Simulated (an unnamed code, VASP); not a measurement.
# HfS2: VASP beside the unnamed code

Wanted: the spread between two codes on one cell, functional and k mesh.

Calculated with the unnamed code; plane waves, with VASP 6.6.1 beside it; band structure at HSE06.

### 1. Set-up

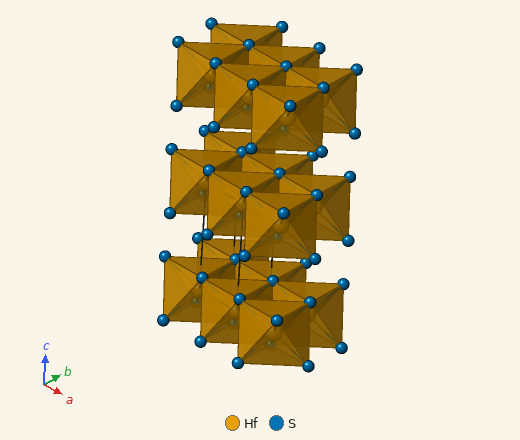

Start, viewed from a free direction; hafnium orange, sulfur blue. 2×1×2 cells are drawn. Some periodic images of atoms are drawn too.

### 2. VASP: band structure, HSE06

Levels along a path test the potential and the projectors away from the mesh points.

Lines of VASP's logs that name or quote its potential files are left out.

INCAR

```
SYSTEM = HfS2
PREC = Accurate
ENCUT = 350
EDIFF = 1E-06
NELM = 100
ISMEAR = 0
SIGMA = 0.03
LREAL = .FALSE.
ALGO = Normal
LHFCALC = .TRUE.
AEXX = 0.25
GGA = PE
HFSCREEN = 0.2
LASPH = .TRUE.
NBANDS = 17
PRECFOCK = Fast
LORBIT = 11
LWAVE = .FALSE.
LCHARG = .FALSE.
KPAR = 4
```

POSCAR

```
HfS2
1.0
    3.6349998516      0.0000000000      0.0000000000
   -1.8174999258      3.1480022142      0.0000000000
    0.0000000000      0.0000000000      5.8370000000
Hf S
1 2
Direct
    0.0000000000      0.0000000000      0.0000000000
    0.3333333333      0.6666666667      0.2360479500
    0.6666666667      0.3333333333      0.7639520500
```

KPOINTS

```
Automatic mesh
0
Gamma
5 5 3
0 0 0
```

KPOINTS_OPT

```
Line mode
10
Line-mode
Reciprocal
  0.00000000   0.00000000   0.00000000 GAMMA
  0.50000000   0.00000000   0.00000000 M

  0.50000000   0.00000000   0.00000000 M
  0.33333333   0.33333333   0.00000000 K

  0.33333333   0.33333333   0.00000000 K
  0.00000000   0.00000000   0.00000000 GAMMA

  0.00000000   0.00000000   0.00000000 GAMMA
  0.00000000   0.00000000   0.50000000 A

  0.00000000   0.00000000   0.50000000 A
  0.50000000   0.00000000   0.50000000 L

  0.50000000   0.00000000   0.50000000 L
  0.33333333   0.33333333   0.50000000 H

  0.33333333   0.33333333   0.50000000 H
  0.00000000   0.00000000   0.50000000 A

  0.50000000   0.00000000   0.50000000 L
  0.50000000   0.00000000   0.00000000 M

  0.33333333   0.33333333   0.00000000 K
  0.33333333   0.33333333   0.50000000 H
```

PAW data sets: Hf_pv and S (PBE family, release 64).

Run with:

```sh
mpirun -np 4 vasp_std
```

Numbers of over 12 decimals in the logs are rounded to 6 here.

The log of the run:

```text
[banner, memory and clock lines left out]
running    4 mpi-ranks, on    1 nodes
 distrk:  each k-point on    1 cores,    4 groups
 distr:  one band on    1 cores,    1 groups

 POSCAR found type information on POSCAR HfS
 POSCAR found :  2 types and       3 ions
 LDA part: xc-table for (Slater+PW92), standard interpolation
 found WAVECAR, reading the header
 POSCAR, INCAR and KPOINTS ok, starting setup
 FFT: planning ... GRIDC
 FFT: planning ... GRID_SOFT
 FFT: planning ... GRID
 reading WAVECAR
 the WAVECAR file was read successfully
 initial charge from wavefunction
 entering main loop
       N       E                     dE             d eps       ncg     rms          rms(c)
DAV:   1    -0.269820579977E+02   -0.26982E+02   -0.16180E+00   424   0.765E+00    0.359E+00
DAV:   2    -0.269685565220E+02    0.13501E-01   -0.84186E-02   459   0.191E+00    0.313E+00
DAV:   3    -0.269644432502E+02    0.41133E-02   -0.34895E-02   446   0.992E-01    0.268E+00
DAV:   4    -0.269646986281E+02   -0.25538E-03   -0.34770E-03   528   0.326E-01    0.180E+00
DAV:   5    -0.269642225921E+02    0.47604E-03   -0.64304E-04   516   0.158E-01    0.101E+00
DAV:   6    -0.269641652753E+02    0.57317E-04   -0.33486E-04   521   0.102E-01    0.521E-01
DAV:   7    -0.269641459891E+02    0.19286E-04   -0.20760E-05   532   0.340E-02    0.294E-01
DAV:   8    -0.269641378983E+02    0.80908E-05   -0.78032E-06   523   0.204E-02    0.174E-01
DAV:   9    -0.269641361692E+02    0.17291E-05   -0.28669E-06   510   0.125E-02    0.102E-01
DAV:  10    -0.269641357926E+02    0.37658E-06   -0.62847E-07   291   0.653E-03
   1 F= -.26964136E+02 E0= -.26964136E+02  d E =-.287336E-28
 Start KPOINTS_OPT (optional k-point list driver)
k-point batch [1-12\90]
       N       E                     dE             ncg
DAV:   1    -0.125632274624E+04   -0.52464E+04      408
DAV:   2    -0.253811047248E+04   -0.12818E+04      535
DAV:   3    -0.265095839386E+04   -0.11285E+03      522
DAV:   4    -0.265389172856E+04   -0.29333E+01      546
DAV:   5    -0.265396945802E+04   -0.77729E-01      539
DAV:   6    -0.265397200380E+04   -0.25458E-02      526
DAV:   7    -0.265397209737E+04   -0.93570E-04      519
DAV:   8    -0.265397210122E+04   -0.38530E-05      447
DAV:   9    -0.265397210142E+04   -0.20071E-06      416
[...]
k-point batch [85-90\90]
       N       E                     dE             ncg
DAV:   1     0.340744476294E+04   -0.46905E+04      204
DAV:   2     0.276166374569E+04   -0.64578E+03      258
DAV:   3     0.271366551399E+04   -0.47998E+02      278
DAV:   4     0.271275748707E+04   -0.90803E+00      263
DAV:   5     0.271274487842E+04   -0.12609E-01      262
DAV:   6     0.271274459946E+04   -0.27896E-03      259
DAV:   7     0.271274459203E+04   -0.74258E-05      258
DAV:   8     0.271274459180E+04   -0.23226E-06      210
```

OUTCAR, selected parts (step 2):

```text
ion  position               nearest neighbor table
   1  0.000  0.000  0.000-   2 2.51   3 2.51   2 2.51   3 2.51   3 2.51   2 2.51
   2  0.333  0.667  0.236-   1 2.51   1 2.51   1 2.51
   3  0.667  0.333  0.764-   1 2.51   1 2.51   1 2.51

  LATTYP: Found a hexagonal cell.
 ALAT       =     3.6349998516
 C/A-ratio  =     1.6057772320

 Subroutine GETGRP returns: Found 12 space group operations
 (whereof 12 operations were pure point group operations)

The static configuration has the point symmetry D_3d.

 Found     12 irreducible k-points:

   k-points           NKPTS =     12   k-points in BZ     NKDIM =     75   number of bands    NBANDS=     17

   dimension x,y,z NGX =    24 NGY =   24 NGZ =   36
   dimension x,y,z NGXF=    48 NGYF=   48 NGZF=   72

   ENCUT  =  350.0 eV  25.72 Ry    5.07 a.u.   5.54  5.54  8.90*2*pi/ulx,y,z

   NELECT =      22.0000    total number of electrons

 k-points in reciprocal lattice and weights: Automatic mesh
   0.00000000  0.00000000  0.00000000       0.013
   0.20000000  0.00000000  0.00000000       0.080
   0.40000000  0.00000000  0.00000000       0.080
   0.20000000  0.20000000  0.00000000       0.080
   0.40000000  0.20000000  0.00000000       0.080
   0.00000000  0.00000000  0.33333333       0.027
   0.20000000  0.00000000  0.33333333       0.080
   0.00000000  0.20000000  0.33333333       0.080
   0.40000000  0.00000000  0.33333333       0.080
   0.00000000  0.40000000  0.33333333       0.080
   0.20000000  0.20000000  0.33333333       0.160
   0.40000000  0.20000000  0.33333333       0.160

  exchange ACFDT corr.  =         0.00000000  see jH, gK, PRB 81, 115126

 average (electrostatic) potential at core
       1 -34.8477       2 -83.5519       3 -83.5519

 E-fermi :   2.9612

 k-point     1 :       0.0000    0.0000    0.0000
  band No.  band energies     occupation
    ...
      7      -0.6758      2.00000
      8      -0.6758      2.00000
      9       2.5697      2.00000
     10       2.5697      2.00000
     11       2.7341      2.00000
     12       5.5638      0.00000
     13       5.5638      0.00000
     14       6.5575      0.00000
     15       9.4691      0.00000
     16       9.5182      0.00000
    ...

 k-point     2 :       0.2000    0.0000    0.0000
  band No.  band energies     occupation
    ...
      7      -1.0092      2.00000
      8      -0.4233      2.00000
      9       0.4030      2.00000
     10       1.7307      2.00000
     11       2.5955      2.00000
     12       5.4370      0.00000
     13       6.6513      0.00000
     14       7.1526      0.00000
     15       8.9857      0.00000
     16       9.4817      0.00000
    ...

 k-point     3 :       0.4000    0.0000    0.0000
  band No.  band energies     occupation
    ...
      7      -0.7195      2.00000
      8      -0.3481      2.00000
      9      -0.1978      2.00000
     10       1.1303      2.00000
     11       1.1401      2.00000
     12       4.9618      0.00000
     13       7.6556      0.00000
     14       7.8476      0.00000
     15       9.8737      0.00000
     16      10.3649      0.00000
    ...

  energy-cutoff  :      350.00
  volume of cell :       66.79
      direct lattice vectors                 reciprocal lattice vectors
     3.634999852  0.000000000  0.000000000     0.275103175  0.158830892  0.000000000
    -1.817499926  3.148002214  0.000000000     0.000000000  0.317661784  0.000000000
     0.000000000  0.000000000  5.837000000     0.000000000  0.000000000  0.171320884

 POSITION                                       TOTAL-FORCE (eV/Angst)
 -----------------------------------------------------------------------------------
      0.00000      0.00000      0.00000         0.000000     -0.000000      0.000000
     -0.00000      2.09867      1.37781        -0.000000      0.000000      0.558037
      1.81750      1.04933      4.45919         0.000000     -0.000000     -0.558037
 -----------------------------------------------------------------------------------
    total drift:                               -0.000001      0.000000     -0.000000

  FREE ENERGIE OF THE ION-ELECTRON SYSTEM (eV)
  ---------------------------------------------------
  free  energy   TOTEN  =       -26.9641357926 eV

  energy  without entropy=      -26.9641357926  energy(sigma->0) =      -26.96413579

 total charge
# of ion       s       p       d       tot
------------------------------------------
    1        0.325   6.590   1.405   8.320
    2        1.334   2.479   0.000   3.813
    3        1.334   2.479   0.000   3.813
--------------------------------------------------
tot          2.992  11.548   1.405  15.945

[... 3 further parts left out ...]
```

[end of part 1 of 2]

[Lines on the potential files, build, host, timing and source positions are cut from VASP's logs without a mark.]

[Logs are printed without paths, hosts, clocks, repeated set-up lines and the standing remarks that a program may print on its own settings, such as how far it seeks lower states.]

[Hosts, paths, dates, database ids (printed as entryN), source tags and the programs' standing remarks are cut or masked in the printed files.]
